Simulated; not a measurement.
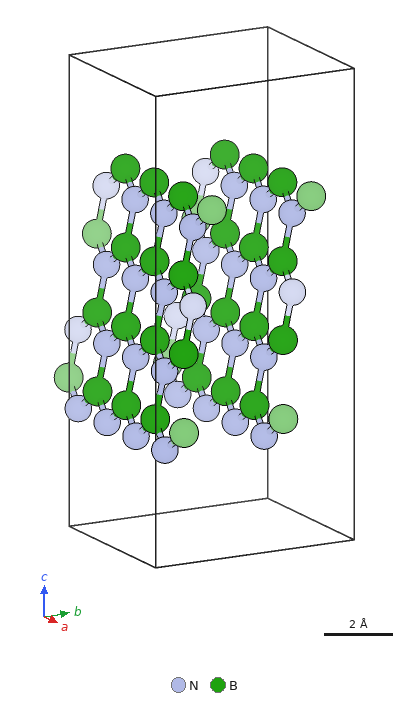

*The starting structure (ball-and-stick view of the 3 × 2 repeat of the cell, with the vacuum cut short, seen slightly off an axis; neighbours outside the cell are drawn fainter). An atom can appear more than once, as a periodic image.*

Near neighbours in the periodic cell (some may lie outside the picture): N has 2 B at 1.45 Å; B has 3 N at 1.45 Å; N has 3 B at 1.45 Å; B has 2 N at 1.45 Å.

**Run report: BN, geometry relaxation (part 1 of 2)**

The run: geometry relaxation of BN (slab, 8 atoms in the cell). Method and program: DFT, PBEsol, plane waves, PAW, no spin polarisation.

The structure derives from a Materials Project entry. The input holds or restrains some coordinates. Forces given for the steps count only the free coordinates.

Input file:
```yaml
crystal:
  lattice:
    - [2.5041946717, 0.0, 0.0]
    - [-1.2520973358, 3.5557880312, 0.0]
    - [0.0, 0.0, 24.0777041004]
  atoms:
    - { symbol: "N", position: [0.0405781396, 0.0811562793, 0.3530236921] }
    - { symbol: B, position: [0.5614564127, 0.1229128254, 0.3824072288] }
    - { symbol: "N", position: [0.60257568, 0.20515136, 0.4412133852] }
    - { symbol: B, position: [0.123453953, 0.246907906, 0.4705969218] }
    - { symbol: "N", position: [0.1645732203, 0.3291464406, 0.5294030782] }
    - { symbol: B, position: [0.6854514933, 0.3709029867, 0.5587866148] }
    - { symbol: "N", position: [0.7265707606, 0.4531415213, 0.6175927712] }
    - { symbol: B, position: [0.2474490337, 0.4948980673, 0.6469763079] }
  symmetry: { detect: false }
basis:
  ecutwfc: 420
kpoints:
  mp_grid: { grid: [11, 8, 1] }
hamiltonian:
  xc: pbesol
scf:
  occupations: { method: gaussian, width: 0.05 }
output:
  forces: true
  eigenvalues: true
relax:
  adjacent_minimum: "off"
  f_tol: 0.03
  max_steps: 70
  constraints: [{ sites: [0, 1, 2, 3] }]
efield:
  axis: 3
  dipole_correction: true
  ramp_width: 0.04
```

Hardware: 1 thread of Intel Xeon (Granite Rapids), 192 GiB of memory available, shared host.

Launched with:
```bash
dft run input.yaml --threads 1 --pin off --max-ram 2560MiB --backend cpu --events-out ev --progress --plain --runs-dir out
```

Log:
```
Engine: dft, x86_64-unknown-linux-gnu
Pseudopotentials: kind: paw
Pseudopotential: N, paw, valence charge 5, recommended cutoff 420 eV (normal), N.paw
Pseudopotential: B, paw, valence charge 3, recommended cutoff 420 eV (normal), B.paw
Functional definition: PBEsol
  exchange = pbesol_x
  correlation = pbesol_c
Crystal: 8 atoms, lattice volume = 214.397 Å³
Basis set: ecut = 420 eV, 4191 PW (Γ), exchange–correlation on 36×54×324 points (8 copies of the dense FFT grid, shifted against one another)
Bands: 24, of which v1, the nominal top of the filled ones, is band 16 counted from 1 (15 counted from 0)
Symmetry: 1 space group operations
k-points: 45 of 88 (time reversal used)
Non-local potential: N, projectors of the file, l = 0: 2, l = 1: 2, l = 2: 1
Non-local potential: B, projectors of the file, l = 0: 2, l = 1: 2, l = 2: 1
PAW form: soft (Blöchl's): semilocal exchange-correlation on the pseudo side does not see the compensation charge
PAW frozen core: N, regenerated for the run's functional, and the local potential with it (the file was generated under x = pbe(κ = 0.804, μ = 0.2195149727645171), c = pbe(β = 0.06672455060314922))
PAW frozen core: B, regenerated for the run's functional, and the local potential with it (the file was generated under x = pbe(κ = 0.804, μ = 0.2195149727645171), c = pbe(β = 0.06672455060314922))
PAW one-centre angular grid: N, 110 points (default); XC on 64 Gauss nodes
PAW one-centre angular grid: B, 110 points (default); XC on 64 Gauss nodes
Initial density: superposition of atomic densities (neutral atoms: chi_scale 0, normalization atom), corrected by the library's trained network
Initial wavefunctions: pseudopotential atomic-orbital guess
Functional: x = pbesol(κ = 0.804, μ = 0.12345679012345678), c = pbesol(β = 0.046)
SCF iter   1: F=—  HF=-2128.557792 eV  |F-HF|=—  |Δ(HF+E_count)|=         —  Δρ=2.48e-2  dr2=1.47e1  ethr=1.77e-3  p=0.145 e·Å  D=1.23e-1 V/Å  ΔV_dip=-2.96 eV  dr2_dipole=7.17e0  V_vac-E_F(+/−)=5.40/8.36 eV  ⟨swp⟩=8.5  Hψ=7050  notcnv=0  defer=36
efield: sawtooth ramp at fractional position 0.9800 (placed from the atoms, in the widest stretch of the axis that holds none; the zero of the levels goes with the place), width 0.0400; the density the first Hamiltonian is built on has a dipole p = 0.145 e·Å; the dipole correction subtracts the counter field D = 1.23e-1 V/Å, which shifts the + side's vacuum level by -2.96 eV against the − side's; the planar-averaged density in the ramp window peaks in size at 2.1e-5 e/Å³
preconditioner: auto → LDOS  [metal: Δε(μ)=0.015 eV  Ē_g=13.496 eV  σ=0.050 eV  W_gap=0.17  n_scr=28 (ndim 8)  ℏωp=14.3 eV  f_vac=0.570  D(μ)=2.62/eV (n_scr^D=10)  β→1.0]
SCF iter   2: F=—  HF=-2129.246056 eV  |F-HF|=—  |Δ(HF+E_count)|=   6.88e-1  Δρ=6.87e-2  dr2=6.02e1  ethr=1.77e-3  p=0.194 e·Å  D=1.64e-1 V/Å  ΔV_dip=-3.94 eV  dr2_dipole=2.94e1  V_vac-E_F(+/−)=4.82/8.75 eV  ⟨swp⟩=2.8  Hψ=2330  notcnv=0  defer=129  recentre
SCF iter   3: F=—  HF=-2129.224665 eV  |F-HF|=—  |Δ(HF+E_count)|=   2.14e-2  Δρ=4.66e-2  dr2=5.72e1  ethr=1.77e-3  p=0.232 e·Å  D=1.95e-1 V/Å  ΔV_dip=-4.71 eV  dr2_dipole=2.87e1  V_vac-E_F(+/−)=4.07/8.77 eV  ⟨swp⟩=2.5  Hψ=2248  notcnv=0  defer=106
SCF iter   4: F=—  HF=-2128.292198 eV  |F-HF|=—  |Δ(HF+E_count)|=   9.32e-1  Δρ=1.12e-2  dr2=1.41e0  ethr=1.77e-3  p=0.161 e·Å  D=1.36e-1 V/Å  ΔV_dip=-3.27 eV  dr2_dipole=6.42e-1  V_vac-E_F(+/−)=5.23/8.50 eV  ⟨swp⟩=2.5  Hψ=1537  notcnv=0  defer=83
SCF iter   5: F=—  HF=-2128.271708 eV  |F-HF|=—  |Δ(HF+E_count)|=   2.05e-2  Δρ=5.45e-3  dr2=4.05e-1  ethr=1.77e-3  p=0.157 e·Å  D=1.33e-1 V/Å  ΔV_dip=-3.20 eV  dr2_dipole=2.14e-1  V_vac-E_F(+/−)=5.29/8.49 eV  ⟨swp⟩=1.6  Hψ=1427  notcnv=0  defer=93
SCF iter   6: F=—  HF=-2128.273875 eV  |F-HF|=—  |Δ(HF+E_count)|=   2.17e-3  Δρ=5.19e-3  dr2=6.50e-1  ethr=1.26e-3  p=0.145 e·Å  D=1.22e-1 V/Å  ΔV_dip=-2.94 eV  dr2_dipole=3.14e-1  V_vac-E_F(+/−)=5.48/8.42 eV  ⟨swp⟩=1.5  Hψ=1040  notcnv=0  defer=101
SCF iter   7: F=—  HF=-2128.269619 eV  |F-HF|=—  |Δ(HF+E_count)|=   4.26e-3  Δρ=1.65e-3  dr2=2.74e-2  ethr=1.26e-3  p=0.143 e·Å  D=1.20e-1 V/Å  ΔV_dip=-2.90 eV  dr2_dipole=1.20e-2  V_vac-E_F(+/−)=5.50/8.40 eV  ⟨swp⟩=1.4  Hψ=983  notcnv=0  defer=101
SCF iter   8: F=—  HF=-2128.274741 eV  |F-HF|=—  |Δ(HF+E_count)|=   5.12e-3  Δρ=5.35e-3  dr2=6.89e-1  ethr=8.57e-5  p=0.135 e·Å  D=1.14e-1 V/Å  ΔV_dip=-2.74 eV  dr2_dipole=3.47e-1  V_vac-E_F(+/−)=5.63/8.37 eV  ⟨swp⟩=1.6  Hψ=1002  notcnv=0  defer=119
SCF iter   9: F=—  HF=-2128.270397 eV  |F-HF|=—  |Δ(HF+E_count)|=   4.34e-3  Δρ=2.42e-3  dr2=1.46e-1  ethr=8.57e-5  p=0.137 e·Å  D=1.16e-1 V/Å  ΔV_dip=-2.79 eV  dr2_dipole=7.35e-2  V_vac-E_F(+/−)=5.60/8.39 eV  ⟨swp⟩=1.6  Hψ=1065  notcnv=0  defer=119
SCF iter  10: F=—  HF=-2128.269838 eV  |F-HF|=—  |Δ(HF+E_count)|=   5.59e-4  Δρ=1.47e-3  dr2=4.93e-2  ethr=8.57e-5  p=0.139 e·Å  D=1.18e-1 V/Å  ΔV_dip=-2.83 eV  dr2_dipole=2.46e-2  V_vac-E_F(+/−)=5.57/8.40 eV  ⟨swp⟩=1.5  Hψ=1059  notcnv=0  defer=120
SCF iter  11: F=—  HF=-2128.269579 eV  |F-HF|=—  |Δ(HF+E_count)|=   2.60e-4  Δρ=8.74e-5  dr2=5.48e-5  ethr=8.57e-5  p=0.138 e·Å  D=1.17e-1 V/Å  ΔV_dip=-2.81 eV  dr2_dipole=1.62e-5  V_vac-E_F(+/−)=5.58/8.40 eV  ⟨swp⟩=1.0  Hψ=1040  notcnv=0  defer=120
SCF iter  12: F=—  HF=-2128.269669 eV  |F-HF|=—  |Δ(HF+E_count)|=   9.09e-5  Δρ=6.08e-5  dr2=5.63e-5  ethr=7.03e-8  p=0.139 e·Å  D=1.17e-1 V/Å  ΔV_dip=-2.82 eV  dr2_dipole=2.90e-5  V_vac-E_F(+/−)=5.58/8.40 eV  ⟨swp⟩=15.5  Hψ=5852  notcnv=0
SCF iter  13: F=-2128.269657 eV  HF=-2128.269671 eV  |F-HF|=1.38e-5  |Δ(HF+E_count)|=   1.16e-6  Δρ=3.76e-5  dr2=1.18e-5  ethr=7.03e-8  p=0.139 e·Å  D=1.17e-1 V/Å  ΔV_dip=-2.82 eV  dr2_dipole=4.81e-6  V_vac-E_F(+/−)=5.58/8.40 eV  ⟨swp⟩=6.1  Hψ=3899  notcnv=0
SCF 1 converged in 13 iterations: F = -2128.269657 eV  dr2 = 1.18e-5
  greatest PAW one-centre occupation: 0.814 electrons in one spin orbital (limit 2), on the N atom at site 0 (counted from 0), in its partial waves of l = 0
relax step   1: F+E_penalty+E_count = -2128.26965678 eV  Δ(F+E_penalty+E_count) = +0.000e0 eV  max|allowed force component| = 1.471e0 eV/Å  Δτ_max = 0.0000 Å  (13 SCF iters, dr2 threshold 2.25e-5 eV, accepted)
Initial density: handed on by an earlier stage of this run
Initial wavefunctions: those handed on with the density
iter 1 solved again at ethr=2.53e-4 eV; its pass at ethr=3.10e-3 eV (dr2=8.10e-2 eV) is discarded
SCF iter   1: F=—  HF=-2128.303294 eV  |F-HF|=—  |Δ(HF+E_count)|=         —  Δρ=3.44e-3  dr2=8.01e-2  ethr=2.53e-4  p=0.139 e·Å  D=1.17e-1 V/Å  ΔV_dip=-2.82 eV  dr2_dipole=3.20e-2  V_vac-E_F(+/−)=5.58/8.39 eV  ⟨swp⟩=1.6  Hψ=3765  notcnv=0  defer=117
efield: sawtooth ramp at fractional position 0.9800 (handed on by an earlier solve), width 0.0400; the density the first Hamiltonian is built on has a dipole p = 0.139 e·Å; the dipole correction subtracts the counter field D = 1.17e-1 V/Å, which shifts the + side's vacuum level by -2.82 eV against the − side's; the planar-averaged density in the ramp window peaks in size at 1.7e-6 e/Å³
preconditioner: auto → LDOS  [metal: Δε(μ)=0.006 eV  Ē_g=13.398 eV  σ=0.050 eV  W_gap=0.06  n_scr=28 (ndim 8)  ℏωp=14.3 eV  f_vac=0.570  D(μ)=9.44/eV (n_scr^D=82)  β→1.0]
SCF iter   2: F=—  HF=-2128.299629 eV  |F-HF|=—  |Δ(HF+E_count)|=   3.67e-3  Δρ=2.54e-3  dr2=1.25e-1  ethr=2.50e-4  p=0.140 e·Å  D=1.18e-1 V/Å  ΔV_dip=-2.85 eV  dr2_dipole=6.07e-2  V_vac-E_F(+/−)=5.55/8.39 eV  ⟨swp⟩=3.3  Hψ=1735  notcnv=0  defer=117
SCF iter   3: F=—  HF=-2128.298648 eV  |F-HF|=—  |Δ(HF+E_count)|=   9.80e-4  Δρ=1.93e-3  dr2=7.28e-2  ethr=2.50e-4  p=0.140 e·Å  D=1.19e-1 V/Å  ΔV_dip=-2.85 eV  dr2_dipole=3.53e-2  V_vac-E_F(+/−)=5.54/8.40 eV  ⟨swp⟩=1.0  Hψ=1026  notcnv=0  defer=117
SCF iter   4: F=—  HF=-2128.298100 eV  |F-HF|=—  |Δ(HF+E_count)|=   5.48e-4  Δρ=3.96e-4  dr2=1.51e-3  ethr=2.27e-4  p=0.141 e·Å  D=1.19e-1 V/Å  ΔV_dip=-2.87 eV  dr2_dipole=3.22e-4  V_vac-E_F(+/−)=5.53/8.41 eV  ⟨swp⟩=1.6  Hψ=1004  notcnv=0  defer=117
SCF iter   5: F=—  HF=-2128.298135 eV  |F-HF|=—  |Δ(HF+E_count)|=   3.48e-5  Δρ=3.31e-4  dr2=6.28e-4  ethr=4.72e-6  p=0.141 e·Å  D=1.19e-1 V/Å  ΔV_dip=-2.87 eV  dr2_dipole=6.19e-7  V_vac-E_F(+/−)=5.54/8.41 eV  ⟨swp⟩=1.6  Hψ=1128  notcnv=0  defer=117
SCF iter   6: F=—  HF=-2128.298092 eV  |F-HF|=—  |Δ(HF+E_count)|=   4.36e-5  Δρ=3.35e-4  dr2=4.27e-4  ethr=1.96e-6  p=0.141 e·Å  D=1.19e-1 V/Å  ΔV_dip=-2.87 eV  dr2_dipole=3.13e-5  V_vac-E_F(+/−)=5.54/8.41 eV  ⟨swp⟩=2.1  Hψ=1371  notcnv=0  defer=117
SCF iter   7: F=—  HF=-2128.298057 eV  |F-HF|=—  |Δ(HF+E_count)|=   3.41e-5  Δρ=2.58e-4  dr2=5.80e-4  ethr=1.34e-6  p=0.141 e·Å  D=1.19e-1 V/Å  ΔV_dip=-2.87 eV  dr2_dipole=2.41e-4  V_vac-E_F(+/−)=5.55/8.41 eV  ⟨swp⟩=1.2  Hψ=1045  notcnv=0  defer=117
SCF iter   8: F=—  HF=-2128.298050 eV  |F-HF|=—  |Δ(HF+E_count)|=   7.05e-6  Δρ=1.65e-4  dr2=1.08e-4  ethr=1.34e-6  p=0.141 e·Å  D=1.19e-1 V/Å  ΔV_dip=-2.87 eV  dr2_dipole=2.63e-5  V_vac-E_F(+/−)=5.55/8.41 eV  ⟨swp⟩=1.0  Hψ=962  notcnv=0  defer=117
SCF iter   9: F=—  HF=-2128.298054 eV  |F-HF|=—  |Δ(HF+E_count)|=   4.00e-6  Δρ=1.06e-4  dr2=6.74e-5  ethr=3.13e-7  p=0.141 e·Å  D=1.19e-1 V/Å  ΔV_dip=-2.87 eV  dr2_dipole=2.62e-5  V_vac-E_F(+/−)=5.55/8.42 eV  ⟨swp⟩=12.9  Hψ=6133  notcnv=0
SCF iter  10: F=-2128.298017 eV  HF=-2128.298056 eV  |F-HF|=3.96e-5  |Δ(HF+E_count)|=   1.71e-6  Δρ=6.43e-5  dr2=3.18e-5  ethr=2.11e-7  p=0.141 e·Å  D=1.19e-1 V/Å  ΔV_dip=-2.87 eV  dr2_dipole=1.47e-5  V_vac-E_F(+/−)=5.55/8.42 eV  ⟨swp⟩=8.4  Hψ=4375  notcnv=0
SCF 2 converged in 10 iterations: F = -2128.298017 eV  dr2 = 3.18e-5
relax step   2: F+E_penalty+E_count = -2128.29801654 eV  Δ(F+E_penalty+E_count) = -2.836e-2 eV  max|allowed force component| = 9.051e-1 eV/Å  Δτ_max = 0.0422 Å  (10 SCF iters, dr2 threshold 1.00e-4 eV, accepted)
iter 1 solved again at ethr=1.48e-3 eV; its pass at ethr=3.10e-3 eV (dr2=4.74e-1 eV) is discarded
SCF iter   1: F=—  HF=-2128.335888 eV  |F-HF|=—  |Δ(HF+E_count)|=         —  Δρ=6.89e-3  dr2=4.56e-1  ethr=1.48e-3  p=0.141 e·Å  D=1.19e-1 V/Å  ΔV_dip=-2.87 eV  dr2_dipole=2.04e-1  V_vac-E_F(+/−)=5.53/8.40 eV  ⟨swp⟩=1.0  Hψ=4665  notcnv=0  defer=113
efield: sawtooth ramp at fractional position 0.9800 (handed on by an earlier solve), width 0.0400; the density the first Hamiltonian is built on has a dipole p = 0.141 e·Å; the dipole correction subtracts the counter field D = 1.19e-1 V/Å, which shifts the + side's vacuum level by -2.87 eV against the − side's; the planar-averaged density in the ramp window peaks in size at 1.3e-6 e/Å³
preconditioner: auto → LDOS  [metal: Δε(μ)=0.002 eV  Ē_g=13.415 eV  σ=0.050 eV  W_gap=0.02  n_scr=28 (ndim 8)  ℏωp=14.3 eV  f_vac=0.569  D(μ)=8.77/eV (n_scr^D=70)  β→1.0]
SCF iter   2: F=—  HF=-2128.320675 eV  |F-HF|=—  |Δ(HF+E_count)|=   1.52e-2  Δρ=3.62e-3  dr2=1.68e-1  ethr=1.43e-3  p=0.144 e·Å  D=1.22e-1 V/Å  ΔV_dip=-2.94 eV  dr2_dipole=7.62e-2  V_vac-E_F(+/−)=5.47/8.41 eV  ⟨swp⟩=2.8  Hψ=1353  notcnv=0  defer=114
SCF iter   3: F=—  HF=-2128.316842 eV  |F-HF|=—  |Δ(HF+E_count)|=   3.83e-3  Δρ=1.72e-3  dr2=2.42e-2  ethr=5.24e-4  p=0.146 e·Å  D=1.23e-1 V/Å  ΔV_dip=-2.96 eV  dr2_dipole=8.18e-3  V_vac-E_F(+/−)=5.46/8.42 eV  ⟨swp⟩=2.5  Hψ=1347  notcnv=0  defer=116
SCF iter   4: F=—  HF=-2128.316406 eV  |F-HF|=—  |Δ(HF+E_count)|=   4.36e-4  Δρ=8.12e-4  dr2=5.80e-3  ethr=7.57e-5  p=0.146 e·Å  D=1.23e-1 V/Å  ΔV_dip=-2.96 eV  dr2_dipole=1.30e-3  V_vac-E_F(+/−)=5.46/8.42 eV  ⟨swp⟩=1.7  Hψ=1121  notcnv=0  defer=124
SCF iter   5: F=—  HF=-2128.316104 eV  |F-HF|=—  |Δ(HF+E_count)|=   3.02e-4  Δρ=6.14e-4  dr2=2.30e-3  ethr=1.81e-5  p=0.146 e·Å  D=1.23e-1 V/Å  ΔV_dip=-2.96 eV  dr2_dipole=2.06e-4  V_vac-E_F(+/−)=5.46/8.42 eV  ⟨swp⟩=1.8  Hψ=1114  notcnv=0  defer=124
SCF iter   6: F=—  HF=-2128.315913 eV  |F-HF|=—  |Δ(HF+E_count)|=   1.90e-4  Δρ=4.67e-4  dr2=9.20e-4  ethr=7.20e-6  p=0.146 e·Å  D=1.23e-1 V/Å  ΔV_dip=-2.97 eV  dr2_dipole=5.83e-5  V_vac-E_F(+/−)=5.46/8.43 eV  ⟨swp⟩=2.1  Hψ=1227  notcnv=0  defer=124
SCF iter   7: F=—  HF=-2128.315842 eV  |F-HF|=—  |Δ(HF+E_count)|=   7.09e-5  Δρ=3.48e-4  dr2=5.86e-4  ethr=2.88e-6  p=0.146 e·Å  D=1.23e-1 V/Å  ΔV_dip=-2.97 eV  dr2_dipole=1.61e-4  V_vac-E_F(+/−)=5.46/8.43 eV  ⟨swp⟩=1.7  Hψ=1079  notcnv=0  defer=124
SCF iter   8: F=—  HF=-2128.315839 eV  |F-HF|=—  |Δ(HF+E_count)|=   3.03e-6  Δρ=2.50e-4  dr2=3.35e-4  ethr=1.83e-6  p=0.146 e·Å  D=1.23e-1 V/Å  ΔV_dip=-2.97 eV  dr2_dipole=8.55e-5  V_vac-E_F(+/−)=5.47/8.44 eV  ⟨swp⟩=1.8  Hψ=1047  notcnv=0  defer=124
SCF iter   9: F=—  HF=-2128.315838 eV  |F-HF|=—  |Δ(HF+E_count)|=   1.03e-6  Δρ=1.46e-4  dr2=7.73e-5  ethr=1.05e-6  p=0.146 e·Å  D=1.23e-1 V/Å  ΔV_dip=-2.97 eV  dr2_dipole=1.77e-5  V_vac-E_F(+/−)=5.47/8.44 eV  ⟨swp⟩=1.5  Hψ=1006  notcnv=0  defer=124
SCF iter  10: F=—  HF=-2128.315841 eV  |F-HF|=—  |Δ(HF+E_count)|=   2.48e-6  Δρ=1.19e-4  dr2=8.91e-5  ethr=1.60e-7  p=0.146 e·Å  D=1.23e-1 V/Å  ΔV_dip=-2.97 eV  dr2_dipole=3.92e-5  V_vac-E_F(+/−)=5.47/8.44 eV  ⟨swp⟩=14.1  Hψ=5991  notcnv=0
SCF iter  11: F=—  HF=-2128.315842 eV  |F-HF|=—  |Δ(HF+E_count)|=   1.27e-6  Δρ=7.17e-5  dr2=5.90e-5  ethr=2.42e-7  p=0.146 e·Å  D=1.23e-1 V/Å  ΔV_dip=-2.97 eV  dr2_dipole=2.90e-5  V_vac-E_F(+/−)=5.47/8.44 eV  ⟨swp⟩=1.0  Hψ=953  notcnv=0
SCF iter  12: F=-2128.315839 eV  HF=-2128.315843 eV  |F-HF|=3.65e-6  |Δ(HF+E_count)|=   1.17e-6  Δρ=2.02e-5  dr2=3.53e-6  ethr=1.60e-7  p=0.146 e·Å  D=1.23e-1 V/Å  ΔV_dip=-2.97 eV  dr2_dipole=1.77e-6  V_vac-E_F(+/−)=5.47/8.44 eV  ⟨swp⟩=9.5  Hψ=4611  notcnv=0
SCF 3 converged in 12 iterations: F = -2128.315839 eV  dr2 = 3.53e-6
relax step   3: F+E_penalty+E_count = -2128.31583945 eV  Δ(F+E_penalty+E_count) = -1.782e-2 eV  max|allowed force component| = 7.144e-2 eV/Å  Δτ_max = 0.0662 Å  (12 SCF iters, dr2 threshold 5.12e-5 eV, accepted)
```

The run behind this (8 atoms in its input) took 55 s of wall time on one thread of Intel Xeon 6975P-C (Granite Rapids). The machine was shared, so the time is rough. The program was a development build.
